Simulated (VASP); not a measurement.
# Single-point calculation, with input and output: GaSb

System: GaSb (I-4m2, 2 atoms in the cell).
Method: DFT, plane waves, PAW, settings varied from a PBE run (VASP 6.6.1).

The structure derives from an entry of the Crystallography Open Database. The geometry comes from this level: r2SCAN (a point of a series of strains).

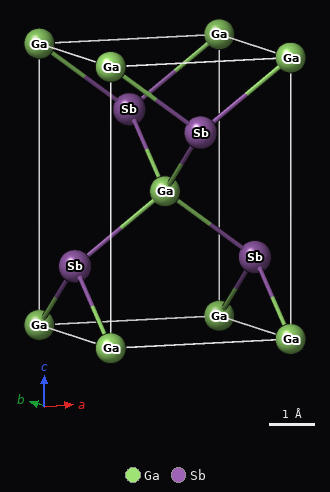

**Figure 1.** The input geometry (ball-and-stick view of the cell 2 times as large as that of the calculation, set on its symmetry axes, seen slightly off an axis). Near neighbours in the crystal (not all of them lie inside the picture): Ga has 4 Sb at 2.69 Å; Sb has 4 Ga at 2.69 Å.

INCAR:
```
ENCUT = 520.000000
SIGMA = 0.020000
EDIFF = 1.00e-07
GGA = PE
PREC = Accurate
IBRION = -1
ISIF = 2
ISMEAR = -1
NBANDS = 16
NSW = 0
LASPH = .TRUE.
LCHARG = .FALSE.
LWAVE = .FALSE.
LREAL = .FALSE.
ISPIN = 2
MAGMOM = 0.5 0.5
ALGO = Fast
NELECT = 18.1
NELM = 71
```

KPOINTS:
```
KPOINTS created by Atomic Simulation Environment
0
Gamma
8 8 8
0 0 0
```

POSCAR:
```
Ga Sb
 1.0000000000000000
     0.0000000000000000    3.1796291490000002    3.0658848221000001
     3.0658848221000001    0.0000000000000000    3.0658848221000001
     3.0658848221000001    3.1796291490000002    0.0000000000000000
 Ga  Sb
   1   1
Cartesian
  0.0000000000000000  0.0000000000000000  0.0000000000000000
  1.5329424110500001  1.5898145745000001  1.5329424110500001
```

Machine: 1 CPU thread, shared host.

Command:
```bash
mpirun -np 1 vasp_std
```

OSZICAR:
```
N       E                     dE             d eps       ncg     rms          rms(c)
DAV:   1     0.833491192525E+02    0.83349E+02   -0.82751E+03  3840   0.133E+03
DAV:   2    -0.415407918847E+00   -0.83765E+02   -0.80761E+02  4528   0.297E+02
DAV:   3    -0.672613754069E+01   -0.63107E+01   -0.62941E+01  4528   0.649E+01
DAV:   4    -0.683900258429E+01   -0.11287E+00   -0.11285E+00  4848   0.974E+00
DAV:   5    -0.684164127010E+01   -0.26387E-02   -0.26387E-02  4920   0.131E+00    0.445E+00
RMM:   6    -0.686542512805E+01   -0.23784E-01   -0.71228E-02  4949   0.232E+00    0.220E+00
RMM:   7    -0.686175410544E+01    0.36710E-02   -0.26598E-02  5089   0.131E+00    0.126E+00
RMM:   8    -0.686084395500E+01    0.91015E-03   -0.17021E-02  5182   0.904E-01    0.233E-01
RMM:   9    -0.686178371565E+01   -0.93976E-03   -0.33809E-03  5592   0.418E-01    0.939E-02
RMM:  10    -0.686205518577E+01   -0.27147E-03   -0.57408E-04  5743   0.186E-01    0.457E-02
RMM:  11    -0.686217240201E+01   -0.11722E-03   -0.15171E-04  5464   0.106E-01    0.220E-02
RMM:  12    -0.686220651364E+01   -0.34112E-04   -0.70650E-05  5482   0.647E-02    0.718E-03
RMM:  13    -0.686221154531E+01   -0.50317E-05   -0.22223E-05  5436   0.321E-02    0.463E-03
RMM:  14    -0.686221258909E+01   -0.10438E-05   -0.65889E-06  5315   0.170E-02    0.174E-03
RMM:  15    -0.686221275556E+01   -0.16647E-06   -0.12398E-06  4804   0.810E-03    0.629E-04
RMM:  16    -0.686221283692E+01   -0.81355E-07   -0.20815E-07  4012   0.430E-03
   1 F= -.68622128E+01 E0= -.68619589E+01  d E =-.507790E-03  mag=    -0.0000
```

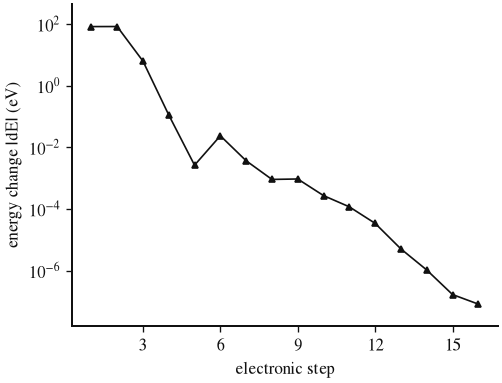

**Figure 2.** Convergence of the self-consistent field: energy change |dE| against the electronic step. It takes 16 electronic steps. The density is held fixed in the first few steps, and dE rises again when its update begins.

Parts of OUTCAR:
```
k-points           NKPTS =     59   k-points in BZ     NKDIM =     59   number of bands    NBANDS=     16

   NELECT =      18.1000    total number of electrons

   dimension x,y,z NGX =    36 NGY =   32 NGZ =   36
   dimension x,y,z NGXF=    72 NGYF=   64 NGZF=   72

  energy-cutoff  :      520.00
  volume of cell :       59.77
      direct lattice vectors                 reciprocal lattice vectors
     0.000000000  3.179629149  3.065884822    -0.163085057  0.157251043  0.163085057
     3.065884822  0.000000000  3.065884822     0.163085057 -0.157251043  0.163085057
     3.065884822  3.179629149  0.000000000     0.163085057  0.157251043 -0.163085057

 k-points in reciprocal lattice and weights: KPOINTS created by Atomic Simulation Env
   0.00000000  0.00000000  0.00000000       0.002
   0.12500000  0.00000000  0.00000000       0.016
   0.25000000  0.00000000  0.00000000       0.016
   0.37500000  0.00000000  0.00000000       0.016
   0.50000000  0.00000000  0.00000000       0.008
   0.12500000  0.12500000  0.00000000       0.008
   0.25000000  0.12500000  0.00000000       0.031
   0.37500000  0.12500000  0.00000000       0.031
   0.50000000  0.12500000  0.00000000       0.031
  -0.37500000  0.12500000  0.00000000       0.031
  -0.25000000  0.12500000  0.00000000       0.031
  -0.12500000  0.12500000  0.00000000       0.016
   0.25000000  0.25000000  0.00000000       0.008
   0.37500000  0.25000000  0.00000000       0.031
   0.50000000  0.25000000  0.00000000       0.031
  -0.37500000  0.25000000  0.00000000       0.031
  -0.25000000  0.25000000  0.00000000       0.016
   0.37500000  0.37500000  0.00000000       0.008
   0.50000000  0.37500000  0.00000000       0.031
  -0.37500000  0.37500000  0.00000000       0.016
   0.50000000  0.50000000  0.00000000       0.004
   0.12500000  0.00000000  0.12500000       0.004
   0.25000000  0.00000000  0.12500000       0.016
   0.37500000  0.00000000  0.12500000       0.016
   0.50000000  0.00000000  0.12500000       0.016
  -0.37500000  0.00000000  0.12500000       0.016
  -0.25000000  0.00000000  0.12500000       0.016
  -0.12500000  0.00000000  0.12500000       0.008
   0.37500000  0.25000000  0.12500000       0.016
   0.50000000  0.25000000  0.12500000       0.031
  -0.37500000  0.25000000  0.12500000       0.016
   0.25000000  0.37500000  0.12500000       0.016
   0.50000000  0.37500000  0.12500000       0.016
  -0.37500000  0.37500000  0.12500000       0.031
  -0.25000000  0.37500000  0.12500000       0.016
   0.25000000  0.50000000  0.12500000       0.031
   0.37500000  0.50000000  0.12500000       0.016
  -0.37500000  0.50000000  0.12500000       0.008
   0.25000000 -0.37500000  0.12500000       0.031
   0.37500000 -0.37500000  0.12500000       0.031
   0.50000000 -0.37500000  0.12500000       0.008
   0.25000000 -0.25000000  0.12500000       0.031
   0.37500000 -0.25000000  0.12500000       0.016
   0.25000000 -0.12500000  0.12500000       0.016
   0.25000000  0.00000000  0.25000000       0.004
   0.37500000  0.00000000  0.25000000       0.016
   0.50000000  0.00000000  0.25000000       0.016
  -0.37500000  0.00000000  0.25000000       0.016
  -0.25000000  0.00000000  0.25000000       0.008
  -0.25000000  0.50000000  0.25000000       0.004
   0.37500000 -0.37500000  0.25000000       0.016
   0.37500000 -0.25000000  0.25000000       0.031
   0.50000000 -0.25000000  0.25000000       0.008
   0.37500000 -0.12500000  0.25000000       0.016
   0.37500000  0.00000000  0.37500000       0.004
   0.50000000  0.00000000  0.37500000       0.016
  -0.37500000  0.00000000  0.37500000       0.008
   0.50000000 -0.12500000  0.37500000       0.008
   0.50000000  0.00000000  0.50000000       0.002

 E-fermi :   5.2574

 k-point     1 :       0.0000    0.0000    0.0000
  band No.  band energies     occupation
      1     -10.4755      1.00000
      2     -10.4720      1.00000
      3     -10.4720      1.00000
      4     -10.4309      1.00000
      5     -10.4285      1.00000
      6      -6.7568      1.00000
      7       4.1632      1.00000
      8       4.2885      1.00000
      9       4.5013      1.00000
     10       4.5013      1.00000
     11       7.1748      0.00000
     12       7.1748      0.00000
     13       7.2805      0.00000
     14      10.1156      0.00000
     15      12.5986      0.00000
     16      13.2209      0.00000

 k-point     2 :       0.1250    0.0000    0.0000
  band No.  band energies     occupation
      1     -10.4771      1.00000
      2     -10.4723      1.00000
      3     -10.4704      1.00000
      4     -10.4311      1.00000
      5     -10.4285      1.00000
      6      -6.6050      1.00000
      7       2.3787      1.00000
      8       4.1133      1.00000
      9       4.2777      1.00000
     10       5.3015      0.09893
     11       7.5072      0.00000
     12       7.5158      0.00000
     13       7.8112      0.00000
     14      10.9230      0.00000
     15      11.9274      0.00000
     16      12.3631      0.00000

 k-point     3 :       0.2500    0.0000    0.0000
  band No.  band energies     occupation
      1     -10.4850      1.00000
      2     -10.4692      1.00000
      3     -10.4670      1.00000
      4     -10.4315      1.00000
      5     -10.4283      1.00000
      6      -6.1739      1.00000
      7       0.4696      1.00000
      8       3.6659      1.00000
      9       3.8794      1.00000
     10       5.1122      0.99930
     11       8.0044      0.00000
     12       8.0488      0.00000
     13       9.4311      0.00000
     14      11.4860      0.00000
     15      11.9381      0.00000
     16      12.0241      0.00000

 k-point     4 :       0.3750    0.0000    0.0000
  band No.  band energies     occupation
      1     -10.4931      1.00000
      2     -10.4661      1.00000
      3     -10.4639      1.00000
      4     -10.4315      1.00000
      5     -10.4277      1.00000
      6      -5.5818      1.00000
      7      -1.0668      1.00000
      8       3.3280      1.00000
      9       3.5831      1.00000
     10       4.8220      1.00000
     11       8.1079      0.00000
     12       8.2478      0.00000
     13      10.9496      0.00000
     14      11.6284      0.00000
     15      12.8024      0.00000
     16      12.9541      0.00000

 k-point     5 :       0.5000    0.0000    0.0000
  band No.  band energies     occupation
      1     -10.4965      1.00000
      2     -10.4650      1.00000
      3     -10.4628      1.00000
      4     -10.4313      1.00000
      5     -10.4273      1.00000
      6      -5.2345      1.00000
      7      -1.7364      1.00000
      8       3.2073      1.00000
      9       3.4782      1.00000
     10       4.7135      1.00000
     11       8.0813      0.00000
     12       8.2474      0.00000
     13      10.8548      0.00000
     14      13.4174      0.00000
     15      14.0255      0.00000
     16      14.1187      0.00000

 [... the levels of 53 k-points are left out ...]

 k-point    59 :       0.5000    0.0000    0.5000
  band No.  band energies     occupation
      1     -10.5113      1.00000
      2     -10.4514      1.00000
      3     -10.4514      1.00000
      4     -10.4369      1.00000
      5     -10.4278      1.00000
      6      -4.5485      1.00000
      7      -2.2918      1.00000
      8       2.1374      1.00000
      9       2.1374      1.00000
     10       5.5218      0.00000
     11       5.8613      0.00000
     12      12.8015      0.00000
     13      12.8015      0.00000
     14      14.0070      0.00000
     15      14.7934      0.00000
     16      15.5767      0.00000

  Total        1.3765466      0.8991396      1.3765466      0.0000000     -0.0000000      0.0000000
  in kB       36.8963469     24.1001393     36.8963469      0.0000000     -0.0000000      0.0000000
  external PRESSURE =      32.6309444 kB  Pullay stress =       0.0000000 kB

 POSITION                                       TOTAL-FORCE (eV/Angst)
 -----------------------------------------------------------------------------------
      0.00000      0.00000      0.00000        -0.000000     -0.000000     -0.000000
      1.53294      1.58981      1.53294         0.000000      0.000000      0.000000
 -----------------------------------------------------------------------------------
    total drift:                                0.000004     -0.000004      0.000004

  FREE ENERGIE OF THE ION-ELECTRON SYSTEM (eV)
  ---------------------------------------------------
  free  energy   TOTEN  =        -6.8622128369 eV

  energy  without entropy=       -6.8617050474  energy(sigma->0) =       -6.86195894
```

Key numbers:

- outcome: converged
- space group (tolerance 0.01 Å): I-4m2 (119)
- electrons treated: 18.100
- free energy: −6.8622 eV
- Fermi energy: 5.257 eV
- pressure: 3.26 GPa
- largest force (length of the vector): under 0.001 eV/Å
- wall time: 1.9 min
- peak memory: 0.28 GiB

Remarks:

Settings chosen away from the usual ones: ISPIN = 2; MAGMOM = 0.5 0.5; ALGO = Fast; NELECT changed by +0.1 from the neutral count; NELM = 71. These settings are looser than, or depart from, a standard set-up, so the numbers are not reference values for this system.

Hardware: one MPI rank of Intel Xeon Platinum 8488C. The machine was shared with other jobs.
